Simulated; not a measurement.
## Single-point calculation, with input and output: B3HN3 (part 1 of 2)

B3HN3 (slab, 7 atoms in the cell), computed with DFT PBE+D3(BJ), scalar-relativistic, plane waves, PAW, spin-polarised.

The structure derives from an entry of the Crystallography Open Database. It belongs to a series of runs on one base structure; here: H lifted by +3.00 A from its best place. Figures and captions count atoms from 1; the log counts them from 0 in places.

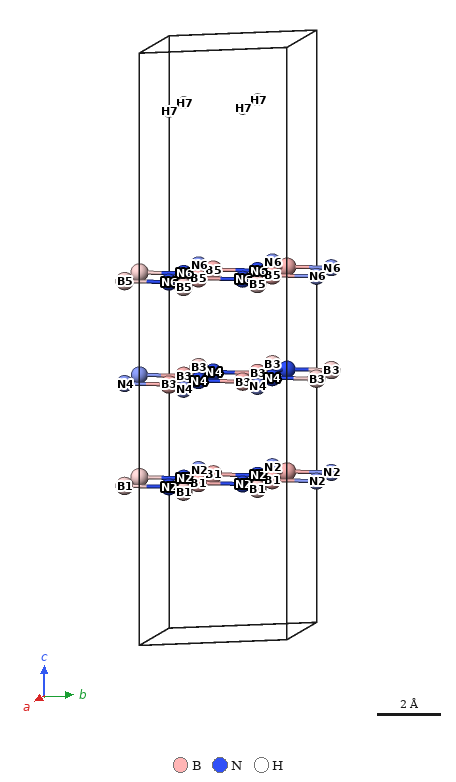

**Figure 1.** The input geometry (ball-and-stick view of the 2 × 2 repeat of the cell, with the vacuum cut short, seen slightly off an axis; neighbours outside the cell are drawn fainter; atoms are numbered from 1 in the order of the input).

Input file:
```yaml
crystal:
  lattice:
    - [2.50643816, 0.0, 0.0]
    - [-1.25321908, 2.1706391196, 0.0]
    - [0.0, 0.0, 25.6168458209]
  atoms:
    - { symbol: B, position: [0.3333333333, 0.6666666667, 0.3318129039] }
    - { symbol: "N", position: [0.6666666667, 0.3333333333, 0.3318129039] }
    - { symbol: B, position: [0.6666666667, 0.3333333333, 0.4609631878] }
    - { symbol: "N", position: [0.3333333333, 0.6666666667, 0.4609631878] }
    - { symbol: B, position: [0.3333333333, 0.6666666667, 0.5901134717] }
    - { symbol: "N", position: [0.6666666667, 0.3333333333, 0.5901134717] }
    - { symbol: H, position: [0.6666666667, 1.3333333333, 0.8056679712], spin: 1.0 }
basis:
  ecutwfc: 420
kpoints:
  mp_grid: { grid: [12, 12, 1] }
hamiltonian:
  xc: pbe
  dispersion: d3bj
scf:
  occupations: { method: gaussian, width: 0.05 }
output:
  forces: true
  stress: true
  eigenvalues: true
  populations: true
  write_density: true
  write_potential: true
  elf: true
  volumetric_format: npy
magnetization:
  spin_polarized: true
efield:
  axis: 3
  dipole_correction: true
  ramp_width: 0.04
```

Hardware: 1 thread of Arm Neoverse V1, 24 GiB of memory available, shared host.

Launched with:
```bash
dft run input.yaml --threads 1 --pin off --max-ram 2560MiB --backend cpu --events-out ev --progress --plain --runs-dir out
```

Log:
```
Engine: dft, aarch64-unknown-linux-gnu
Pseudopotentials: kind: paw
Pseudopotential: B, paw, valence charge 3, recommended cutoff 420 eV (normal), B.paw
Pseudopotential: N, paw, valence charge 5, recommended cutoff 420 eV (normal), N.paw
Pseudopotential: H, paw, valence charge 1, recommended cutoff 420 eV (normal), H.paw
Functional definition: PBE
  parameter kappa = 0.804
  parameter beta = 0.06672455060314922
  exchange = pbe_x(kappa = kappa, mu = beta*pi^2/3)
  correlation = pbe_c(beta = beta)
Crystal: 7 atoms, lattice volume = 139.370 Å³
Basis set: ecut = 420 eV, 2719 PW (Γ), exchange–correlation on 36×36×360 points (8 copies of the dense FFT grid, shifted against one another)
Bands: 20, of which v1, the nominal top of the filled ones, is band 13 counted from 1 (12 counted from 0)
Symmetry: 6 space group operations
k-points: 19 of 144 (time reversal used)
Non-local potential: B, projectors of the file, l = 0: 2, l = 1: 2, l = 2: 1
Non-local potential: N, projectors of the file, l = 0: 2, l = 1: 2, l = 2: 1
Non-local potential: H, projectors of the file, l = 0: 2, l = 1: 1
PAW form: soft (Blöchl's): semilocal exchange-correlation on the pseudo side does not see the compensation charge
PAW one-centre angular grid: B, 110 points (default); XC on 64 Gauss nodes
PAW one-centre angular grid: N, 110 points (default); XC on 64 Gauss nodes
PAW one-centre angular grid: H, 110 points (default); XC on 64 Gauss nodes
Starting moments: Σ|m| = 1 μB on 1 of 7 sites
Initial wavefunctions: pseudopotential atomic-orbital guess
Functional: x = pbe(κ = 0.804, μ = 0.2195149727645171), c = pbe(β = 0.06672455060314922)
SCF iter   1: F=—  HF=-1646.649352 eV  |F-HF|=—  |Δ(HF+E_count)|=         —  Δρ=5.20e-2 (↑5.20e-2 ↓5.18e-2)  dr2=1.51e1  dr2_m=7.32e-3  M=0.939 μB ∫|m|=0.941 μB  β_m=1.00  ethr=3.10e-3  p=0.000 e·Å  D=1.79e-6 V/Å  ΔV_dip=-0.00 eV  dr2_dipole=1.73e-6  V_vac-E_F(+/−)=6.22/6.22 eV  ⟨swp⟩=7.1  Hψ=4557  notcnv=0  defer=1
efield: sawtooth ramp at fractional position 0.0487 (placed from the atoms, in the widest stretch of the axis that holds none; the zero of the levels goes with the place), width 0.0400; the density the first Hamiltonian is built on has a dipole p = 0.000 e·Å; the dipole correction subtracts the counter field D = 1.79e-6 V/Å, which shifts the + side's vacuum level by -0.00 eV against the − side's; the planar-averaged density in the ramp window peaks in size at 1.5e-6 e/Å³
preconditioner: auto → none  [insulator: Δε(μ)=0.193 eV  Ē_g=14.198 eV  σ=0.050 eV  W_gap=0.57  n_scr=16 (ndim 8)  ℏωp=13.7 eV  f_vac=0.481  D(μ)=1.12/eV (n_scr^D=8)  ε∞_Penn≈1.9]
SCF iter   2: F=—  HF=-1642.138303 eV  |F-HF|=—  |Δ(HF+E_count)|=    4.51e0  Δρ=2.23e-2 (↑2.23e-2 ↓2.20e-2)  dr2=2.24e0  dr2_m=3.64e-3  M=0.950 μB ∫|m|=0.955 μB  β_m=1.00  ethr=3.10e-3  p=0.000 e·Å  D=6.38e-4 V/Å  ΔV_dip=-0.02 eV  dr2_dipole=9.45e-7  V_vac-E_F(+/−)=6.04/6.05 eV  ⟨swp⟩=3.8  Hψ=2086  notcnv=0  defer=89  κ⁻¹=1.0e0(r=1)
preconditioner: auto → LDOS  [metal: Δε(μ)=0.046 eV  Ē_g=15.759 eV  σ=0.050 eV  W_gap=0.44  n_scr=16 (ndim 8)  ℏωp=15.7 eV  f_vac=0.490  D(μ)=0.97/eV (n_scr^D=8)]
spin=Collinear: LDOS preconditioning applied to the charge; magnetization (m = ρ↑ − ρ↓) channel mixes plain (no charge-response kernel on spin).
SCF iter   3: F=—  HF=-1641.467212 eV  |F-HF|=—  |Δ(HF+E_count)|=   6.71e-1  Δρ=1.26e-2 (↑1.26e-2 ↓1.22e-2)  dr2=4.34e-1  dr2_m=3.96e-3  M=0.986 μB ∫|m|=0.989 μB  β_m=1.00  ethr=3.10e-3  p=-0.000 e·Å  D=-1.21e-4 V/Å  ΔV_dip=0.00 eV  dr2_dipole=2.98e-7  V_vac-E_F(+/−)=5.77/5.77 eV  ⟨swp⟩=3.2  Hψ=1624  notcnv=0  defer=100  κ⁻¹=2.3e-2(r=2)
SCF iter   4: F=—  HF=-1641.373465 eV  |F-HF|=—  |Δ(HF+E_count)|=   9.37e-2  Δρ=3.15e-3 (↑3.15e-3 ↓2.48e-3)  dr2=1.77e-2  dr2_m=1.43e-3  M=1.000 μB ∫|m|=1.002 μB  β_m=1.00  ethr=1.74e-3  p=0.003 e·Å  D=4.06e-3 V/Å  ΔV_dip=-0.10 eV  dr2_dipole=3.05e-5  V_vac-E_F(+/−)=5.27/5.37 eV  ⟨swp⟩=4.1  Hψ=1789  notcnv=0  defer=95  κ⁻¹=1.4e-4(r=3)
SCF iter   5: F=—  HF=-1641.383261 eV  |F-HF|=—  |Δ(HF+E_count)|=   9.80e-3  Δρ=8.39e-4 (↑8.39e-4 ↓2.62e-4)  dr2=1.24e-3  dr2_m=2.05e-4  M=1.000 μB ∫|m|=1.002 μB  β_m=1.00  ethr=7.07e-5  p=0.008 e·Å  D=9.98e-3 V/Å  ΔV_dip=-0.26 eV  dr2_dipole=1.66e-4  V_vac-E_F(+/−)=4.30/4.55 eV  ⟨swp⟩=3.8  Hψ=1297  notcnv=0  defer=94  κ⁻¹=3.7e-5(r=4)
SCF iter   6: F=—  HF=-1641.384281 eV  |F-HF|=—  |Δ(HF+E_count)|=   1.02e-3  Δρ=5.31e-4 (↑5.31e-4 ↓1.94e-4)  dr2=3.71e-4  dr2_m=7.81e-5  M=1.000 μB ∫|m|=1.002 μB  β_m=1.20  ethr=4.95e-6  p=0.003 e·Å  D=4.04e-3 V/Å  ΔV_dip=-0.10 eV  dr2_dipole=9.27e-6  V_vac-E_F(+/−)=4.18/4.28 eV  ⟨swp⟩=3.7  Hψ=1279  notcnv=0  defer=88
Mixer restart at iter 6: flushing history
spin-set hold released at iteration 6 (site moments contracting): the magnetisation degrees of freedom join the quasi-Newton model from the next iteration; the mixer history was flushed
SCF iter   7: F=—  HF=-1641.385251 eV  |F-HF|=—  |Δ(HF+E_count)|=   9.69e-4  Δρ=2.58e-4 (↑2.02e-4 ↓2.58e-4)  dr2=2.00e-4  dr2_m=1.69e-6  M=1.000 μB ∫|m|=1.002 μB  β_m=1.20  ethr=1.49e-6  p=0.002 e·Å  D=2.57e-3 V/Å  ΔV_dip=-0.07 eV  dr2_dipole=3.68e-6  V_vac-E_F(+/−)=4.21/4.27 eV  ⟨swp⟩=2.7  Hψ=967  notcnv=0  defer=88  κ⁻¹=1.0e0(r=1)
density mixer auto → broyden: gapped, with few screened modes (density of states about μ 0.00 of a free-electron gas's, 16 screened modes)
SCF iter   8: F=—  HF=-1641.385920 eV  |F-HF|=—  |Δ(HF+E_count)|=   6.69e-4  Δρ=1.19e-4 (↑1.19e-4 ↓1.08e-4)  dr2=4.68e-5  dr2_m=2.24e-7  M=1.000 μB ∫|m|=1.002 μB  β_m=1.20  ethr=8.00e-7  p=0.001 e·Å  D=1.21e-3 V/Å  ΔV_dip=-0.03 eV  dr2_dipole=7.40e-7  V_vac-E_F(+/−)=4.11/4.14 eV  ⟨swp⟩=2.2  Hψ=853  notcnv=0  defer=87  κ⁻¹=3.8e-1(r=2)
SCF iter   9: F=—  HF=-1641.387158 eV  |F-HF|=—  |Δ(HF+E_count)|=   1.24e-3  Δρ=1.70e-5 (↑1.70e-5 ↓1.67e-5)  dr2=6.75e-7  dr2_m=2.00e-8  M=1.000 μB ∫|m|=1.002 μB  β_m=1.20  ethr=1.87e-7  p=-0.000 e·Å  D=-1.61e-5 V/Å  ΔV_dip=0.00 eV  dr2_dipole=5.46e-9  V_vac-E_F(+/−)=3.48/3.48 eV  ⟨swp⟩=3.7  Hψ=1248  notcnv=0  defer=78  κ⁻¹=3.5e-3(r=3)
SCF iter  10: F=—  HF=-1641.387144 eV  |F-HF|=—  |Δ(HF+E_count)|=   1.32e-5  Δρ=1.02e-5 (↑1.02e-5 ↓1.02e-5)  dr2=2.11e-7  dr2_m=6.77e-9  M=1.000 μB ∫|m|=1.002 μB  β_m=1.20  ethr=4.00e-10  p=0.000 e·Å  D=4.99e-5 V/Å  ΔV_dip=-0.00 eV  dr2_dipole=2.25e-10  V_vac-E_F(+/−)=3.48/3.48 eV  ⟨swp⟩=19.3  Hψ=7488  notcnv=0  κ⁻¹=9.8e-4(r=4)
SCF iter  11: F=—  HF=-1641.387333 eV  |F-HF|=—  |Δ(HF+E_count)|=   1.88e-4  Δρ=3.08e-6 (↑3.08e-6 ↓2.16e-6)  dr2=1.88e-8  dr2_m=7.78e-10  M=1.000 μB ∫|m|=1.002 μB  β_m=1.20  ethr=4.00e-10  p=0.000 e·Å  D=2.49e-5 V/Å  ΔV_dip=-0.00 eV  dr2_dipole=6.50e-11  V_vac-E_F(+/−)=3.48/3.48 eV  ⟨swp⟩=15.6  Hψ=6037  notcnv=0  κ⁻¹=8.9e-5(r=5)
iter 12 met the thresholds in force, and the SCF goes on: an eigenvalue changes by 12379.72 meV, over its tolerance of 0.50 meV (output.eigenvalues, Limitations)
SCF iter  12: F=-1641.387383 eV  HF=-1641.387340 eV  |F-HF|=4.34e-5  |Δ(HF+E_count)|=   6.94e-6  Δρ=1.45e-6 (↑1.26e-6 ↓1.45e-6)  dr2=5.08e-9  dr2_m=4.37e-11  M=1.000 μB ∫|m|=1.002 μB  β_m=1.20  ethr=7.53e-11  p=0.000 e·Å  D=2.56e-5 V/Å  ΔV_dip=-0.00 eV  dr2_dipole=3.38e-10  V_vac-E_F(+/−)=3.48/3.48 eV  ⟨swp⟩=11.1  Hψ=5497  notcnv=0  κ⁻¹=2.6e-5(r=6)
iter 13 met the thresholds in force, and the SCF goes on: an eigenvalue changes by 10370.99 meV, over its tolerance of 0.50 meV (output.eigenvalues, Limitations)
SCF iter  13: F=-1641.387384 eV  HF=-1641.387376 eV  |F-HF|=7.88e-6  |Δ(HF+E_count)|=   3.61e-5  Δρ=4.23e-7 (↑4.23e-7 ↓3.57e-7)  dr2=2.79e-10  dr2_m=1.73e-11  M=1.000 μB ∫|m|=1.002 μB  β_m=1.00  ethr=2.03e-11  p=0.000 e·Å  D=6.82e-6 V/Å  ΔV_dip=-0.00 eV  dr2_dipole=9.84e-14  V_vac-E_F(+/−)=3.48/3.48 eV  ⟨swp⟩=11.2  Hψ=5461  notcnv=0
Mixer restart at iter 13: flushing history
iter 14 met the thresholds in force, and the SCF goes on: an eigenvalue changes by 47.37 meV, over its tolerance of 0.50 meV (output.eigenvalues, Limitations)
SCF iter  14: F=-1641.387385 eV  HF=-1641.387385 eV  |F-HF|=2.68e-7  |Δ(HF+E_count)|=   9.38e-6  Δρ=1.69e-7 (↑1.69e-7 ↓1.56e-7)  dr2=1.28e-10  dr2_m=5.61e-12  M=1.000 μB ∫|m|=1.002 μB  β_m=1.00  ethr=1.12e-12  p=0.000 e·Å  D=6.32e-6 V/Å  ΔV_dip=-0.00 eV  dr2_dipole=2.52e-11  V_vac-E_F(+/−)=3.48/3.48 eV  ⟨swp⟩=14.4  Hψ=8885  notcnv=0  κ⁻¹=1.0e0(r=1)
iter 15 met the thresholds in force, and the SCF goes on: an eigenvalue changes by 22.21 meV, over its tolerance of 0.50 meV (output.eigenvalues, Limitations)
SCF iter  15: F=-1641.387385 eV  HF=-1641.387385 eV  |F-HF|=7.27e-8  |Δ(HF+E_count)|=   2.19e-7  Δρ=1.03e-7 (↑9.62e-8 ↓1.03e-7)  dr2=5.50e-11  dr2_m=9.45e-13  M=1.000 μB ∫|m|=1.002 μB  β_m=1.00  ethr=1.00e-12  p=0.000 e·Å  D=1.13e-5 V/Å  ΔV_dip=-0.00 eV  dr2_dipole=1.99e-12  V_vac-E_F(+/−)=3.48/3.48 eV  ⟨swp⟩=10.8  Hψ=5819  notcnv=0  κ⁻¹=1.6e-1(r=2)
iter 16 met the thresholds in force, and the SCF goes on: an eigenvalue changes by 7.06 meV, over its tolerance of 0.50 meV (output.eigenvalues, Limitations)
SCF iter  16: F=-1641.387385 eV  HF=-1641.387385 eV  |F-HF|=7.75e-9  |Δ(HF+E_count)|=   7.43e-8  Δρ=2.45e-8 (↑2.25e-8 ↓2.45e-8)  dr2=6.41e-12  dr2_m=1.28e-13  M=1.000 μB ∫|m|=1.002 μB  β_m=1.00  ethr=1.00e-12  p=0.000 e·Å  D=1.07e-5 V/Å  ΔV_dip=-0.00 eV  dr2_dipole=2.37e-12  V_vac-E_F(+/−)=3.48/3.48 eV  ⟨swp⟩=10.6  Hψ=5757  notcnv=0  κ⁻¹=2.2e-2(r=3)
iter 17 met the thresholds in force, and the SCF goes on: an eigenvalue changes by 1.74 meV, over its tolerance of 0.50 meV (output.eigenvalues, Limitations)
SCF iter  17: F=-1641.387385 eV  HF=-1641.387385 eV  |F-HF|=4.38e-10  |Δ(HF+E_count)|=   8.59e-9  Δρ=2.10e-8 (↑2.08e-8 ↓2.10e-8)  dr2=4.96e-12  dr2_m=1.43e-14  M=1.000 μB ∫|m|=1.002 μB  β_m=1.00  ethr=1.00e-12  p=0.000 e·Å  D=1.22e-5 V/Å  ΔV_dip=-0.00 eV  dr2_dipole=1.07e-12  V_vac-E_F(+/−)=3.48/3.48 eV  ⟨swp⟩=9.8  Hψ=5214  notcnv=0  κ⁻¹=9.5e-3(r=4)
SCF iter  18: F=-1641.387385 eV  HF=-1641.387385 eV  |F-HF|=7.37e-11  |Δ(HF+E_count)|=  4.31e-10  Δρ=3.19e-9 (↑3.19e-9 ↓2.76e-9)  dr2=6.04e-14  dr2_m=3.89e-15  M=1.000 μB ∫|m|=1.002 μB  ethr=1.00e-12  p=0.000 e·Å  D=1.16e-5 V/Å  ΔV_dip=-0.00 eV  dr2_dipole=2.87e-14  V_vac-E_F(+/−)=3.48/3.48 eV  ⟨swp⟩=7.9  Hψ=4479  notcnv=0
SCF 1 converged in 18 iterations: F = -1641.387385 eV  dr2 = 6.04e-14
  greatest PAW one-centre occupation: 0.797 electrons in one spin orbital (limit 2), on the N atom at site 3 (counted from 0), in its partial waves of l = 0
```

Time and hardware: the PBE+D3(BJ) single point behind this (7 atoms in its input) needed 46 s on one thread of Arm Neoverse V1. The machine was shared, so the time is rough. The program was a development build.
